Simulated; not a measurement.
# Cu₂O: infrared and Raman lines

Cuprite (Cu₂O), cubic, space group Pn3̄m (No. 224), a = 4.165 Å. The modes were computed with LDA by linear response (a plane-wave cutoff of 420 eV and 8 × 8 × 8 k-points), at the computed lattice constants. Each line is drawn with a width of 8 cm⁻¹, chosen for the plot; the lines are those of transverse modes, and the longitudinal ones of polar modes lie higher.

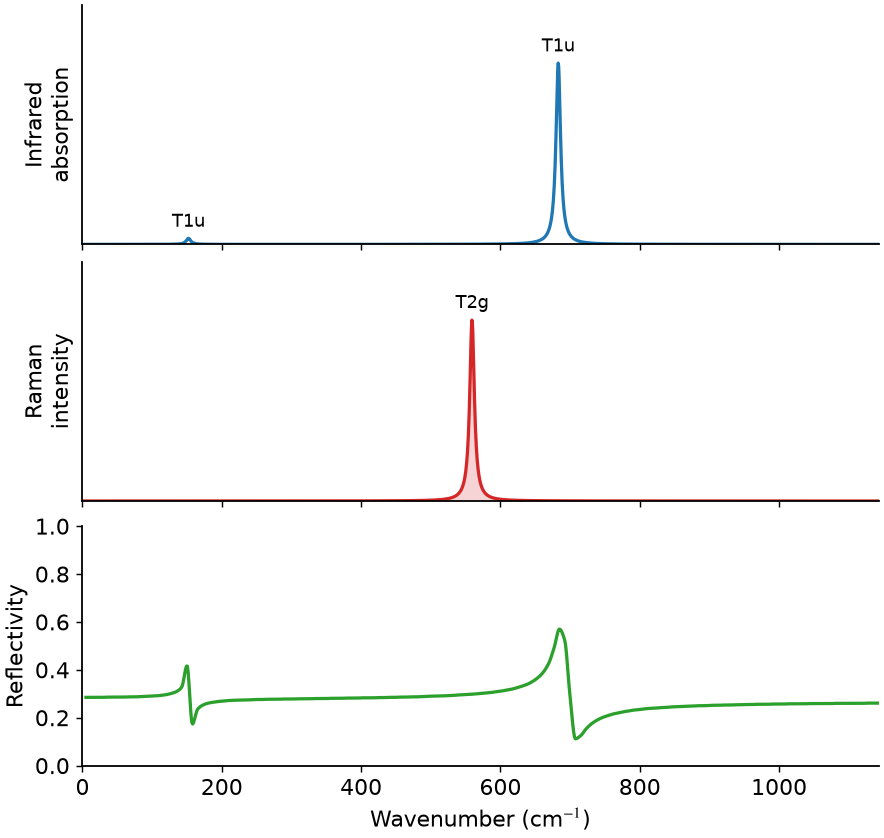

Of the 18 modes at the zone centre three are acoustic. The other 15 lie at six frequencies. The strongest infrared line is the T1u one at 683.0 cm⁻¹. Only the T2g mode at 559.2 cm⁻¹ shows in the Raman spectrum. The crystal has a centre of inversion, so no mode shows in both spectra. The modes at 64, 84 and 376 cm⁻¹ have next to no strength in either spectrum. The vibrations raise the dielectric constant from 9.92 (electrons alone) to 10.90. The reflectivity treats each mode as an oscillator whose damping is assumed to be 2 % of its frequency.

| frequency (cm⁻¹) | modes | symmetry | infrared (strongest = 100) | Raman (strongest = 100) |
| --- | --- | --- | --- | --- |
| 63.6 | 3 | T2u | 0 | 0 |
| 83.8 | 2 | Eu | 0 | 0 |
| 152.2 | 3 | T1u | 3.3 | 0 |
| 375.7 | 1 | A2u | 0 | 0 |
| 559.2 | 3 | T2g | 0 | 100 |
| 683.0 | 3 | T1u | 100 | 0 |

The run (DFPT phonons and Raman tensors, LDA, Cu2O, 6 atoms, k-mesh 8×8×8, cutoff 420 eV) took 4 min on 8 threads of AMD EPYC 7B13 (Zen 3), shared host.
